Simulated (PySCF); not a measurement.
# BH: bond curves at several levels of theory

What are the lowest state that PBE0 finds, the bond length, vibrational wavenumber and bond energy of BH, and how much do these hang on the method?

Computed with PySCF 2.14.0. Level: B cc-pVTZ, H cc-pVTZ, no relativity.

### 1 Input

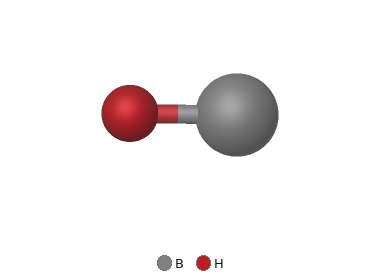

The two atoms at the starting distance (boron grey, hydrogen red).

A driver script around PySCF takes these settings:

```json
{
  "atoms": "B, H",
  "charge": "0",
  "basis": "B cc-pVTZ, H cc-pVTZ",
  "Hamiltonian": "no relativity",
  "basis functions": "44",
  "electrons treated": "6",
  "masses in u": "11.0093, 1.0078",
  "levels": "PBE0, PBE, r²SCAN, M06, B2PLYP, r²SCAN0, HSE06, HF, MP2, SCS-MP2, CCSD, CCSD(T)",
  "grid": "80 radial by 434 angular points",
  "occupations": "held fixed by the projection of orbital angular momentum",
  "dissociation limit": "B + H, each in its ground configuration",
  "starting distance in angstrom": "1.135",
  "values of 2S to try": "0, 2"
}
```

The run is started by

```bash
$ OMP_NUM_THREADS=1 python dia.py task.json out
```

After this run come: The PBE0 curve of the state that the search chose; Other states along the same grid; PBE (GGA); r²SCAN; M06 (hybrid meta-GGA); B2PLYP; r²SCAN0 (hybrid meta-GGA); HSE06 (range-separated hybrid); RHF (mean field); Adding correlation.

Before running it: what results should come out? Wanted: for each run, Re; ωe; De; μ.

As calculated:

Lowest PBE0 solution found, without spin–orbit coupling: ¹Σ⁺ (singlet), closed shell. State 2 has its PBE0 minimum 0.90 eV higher. State 3 has its PBE0 minimum 1.56 eV higher, as a spin-mixed determinant (⟨S²⟩ = 1.01), so this is no gap between pure states. The other levels ran on the lowest alone.

| level | Re (Å) | ωe (cm⁻¹) | De (eV) | μ (D) |
| --- | --- | --- | --- | --- |
| RHF | 1.222 | 2483 | 2.67 | 1.74 |
| RHF-MP2 | 1.227 | 2431 | 3.47 | n/a |
| RHF-SCS-MP2 | 1.227 | 2426 | 3.59 | n/a |
| RHF-CCSD | 1.234 | 2361 | 3.59 | n/a |
| RHF-CCSD(T) | 1.235 | 2351 | 3.61 | n/a |
| PBE | 1.252 | 2240 | 3.52 | 1.45 |
| r²SCAN | 1.242 | 2302 | 3.44 | 1.53 |
| PBE0 | 1.241 | 2325 | 3.49 | 1.54 |
| r²SCAN0 | 1.235 | 2360 | 3.42 | 1.58 |
| M06 | 1.229 | 2364 | 3.69 | 1.47 |
| HSE06 | 1.240 | 2329 | 3.48 | 1.54 |
| B2PLYP | 1.229 | 2389 | 3.59 | 1.61 |
| measured | 1.2324 | 2366.9 | n/a | n/a |

De is counted to B + H in their ground configurations. A positive dipole means B(−)H(+).

Measured values: Huber and Herzberg, Constants of Diatomic Molecules, 1979.

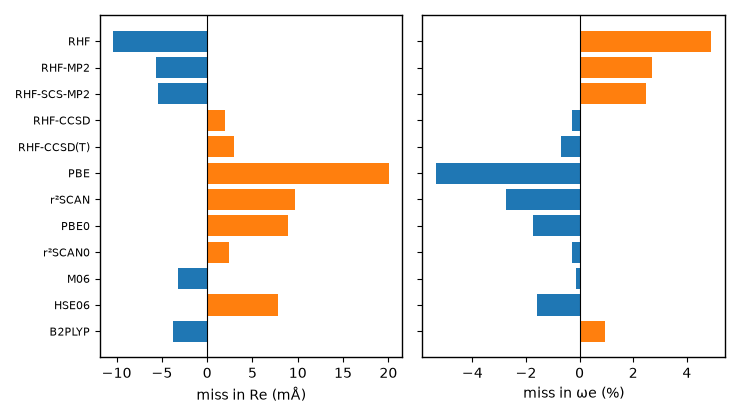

How far each level lies from the measured constants.

In words: Against the measured constants, the bond length is nearest at RHF-CCSD and r²SCAN0 (+2 mÅ) and farthest at PBE (+20 mÅ); the wavenumber is nearest at M06 (-0.1 %) and farthest at PBE (-5.4 %). Hartree–Fock makes the bond too short and too stiff against this reference, as it mostly does. PBE gives a bond that is too long and too soft, as GGAs tend to. Of the levels with a De here, RHF gives the least (2.67 eV) and M06 the most (3.69 eV).

Correlated steps freeze 1 core orbital. B2PLYP dipoles, levels and charges come from its SCF part alone.

**Sources of the measured values.**

Huber and Herzberg, Constants of Diatomic Molecules, 1979 reports, for the gas: bond length Re 1.2324 Å; harmonic wavenumber ωe 2366.9 cm⁻¹.
